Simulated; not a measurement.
# ZrO2: element swaps in one structure

Program: an electronic-structure code. Level of theory: DFT PBE, scalar-relativistic, plane waves, PAW. These are calculated values, not measurements.

## Step 1: The structure to begin with

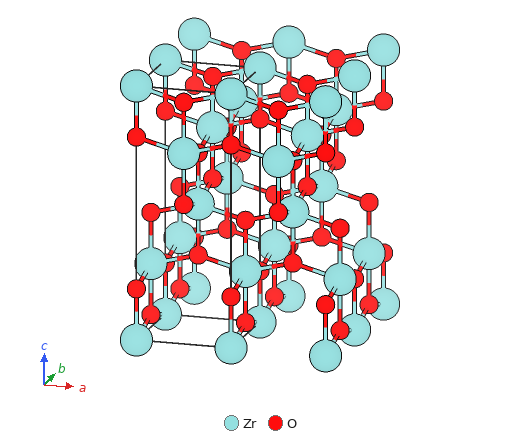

Start, viewed slightly off an axis; zirconium light teal, oxygen red. 2×2×1 cells are drawn. Atoms on the faces are drawn again on the opposite ones. The cell drawn here is the conventional one, which holds 2 of the cells typed in the input.

Structure file:

```cif
data_structure
_symmetry_space_group_name_H-M 'I4_1/amd:1'
_symmetry_Int_Tables_number 141
_cell_length_a 4.0312
_cell_length_b 4.0312
_cell_length_c 10.7604
_cell_angle_alpha 90.000
_cell_angle_beta 90.000
_cell_angle_gamma 90.000
_cell_volume 174.86
loop_
_atom_site_label
_atom_site_type_symbol
_atom_site_symmetry_multiplicity
_atom_site_Wyckoff_symbol
_atom_site_fract_x
_atom_site_fract_y
_atom_site_fract_z
_atom_site_occupancy
Zr1 Zr 4 a 0.00000 0.00000 0.00000 1
O1 O 8 e 0.50000 0.50000 0.29882 1
```

It goes back to a database entry, which need not be the stable form.

It is the result of an earlier relaxation at this level (volume 14.57 Å³/atom; gap on the mesh: 3.91 eV).

## Step 2: Zr → Ti: TiO2

TiO2 was computed beforehand with the same settings: E(σ→0) = -7277.4999 eV for 6 atoms, gap 2.12 eV over the zone.

## Step 3: O → N: the starting cell

The start of ZrN2: fractional positions of relaxed ZrO2, cell scaled by 1.021 to suit the new radii.

## Step 4: A first look on a coarse mesh (ZrN2)

Input file input.yaml:

```yaml
crystal:
  lattice:
    - [-2.0577014376, 2.0577014376, 5.4925873687]
    - [2.0577014376, -2.0577014376, 5.4925873687]
    - [2.0577014376, 2.0577014376, -5.4925873687]
  atoms:
    - { symbol: Zr, position: [0.0, 0.0, 0.0] }
    - { symbol: Zr, position: [0.75, 0.25, 0.5] }
    - { symbol: "N", position: [0.7988187037, 0.7988187037, 0.0] }
    - { symbol: "N", position: [0.2011812963, 0.2011812963, 0.0] }
    - { symbol: "N", position: [0.9511812963, 0.4511812963, 0.5] }
    - { symbol: "N", position: [0.5488187037, 0.0488187037, 0.5] }
basis:
  ecutwfc: 420
kpoints:
  mp_grid: { grid: [6, 6, 6] }
hamiltonian:
  xc: pbe
scf:
  occupations: { method: gaussian, width: 0.1 }
output:
  forces: true
  stress: true
  eigenvalues: true
```

The run is started by

```console
$ dft run input.yaml --threads 1 --pin off --max-ram 2560MiB --backend cpu --events-out ev --progress --plain --runs-dir out
```

**Question.** How long does this run take on 1 thread of Intel Xeon Platinum 8259CL at 2.50GHz (Skylake/Cascade Lake), shared host, and how much memory does it need?

About 4.3 s, with a peak of 0.44 GiB.
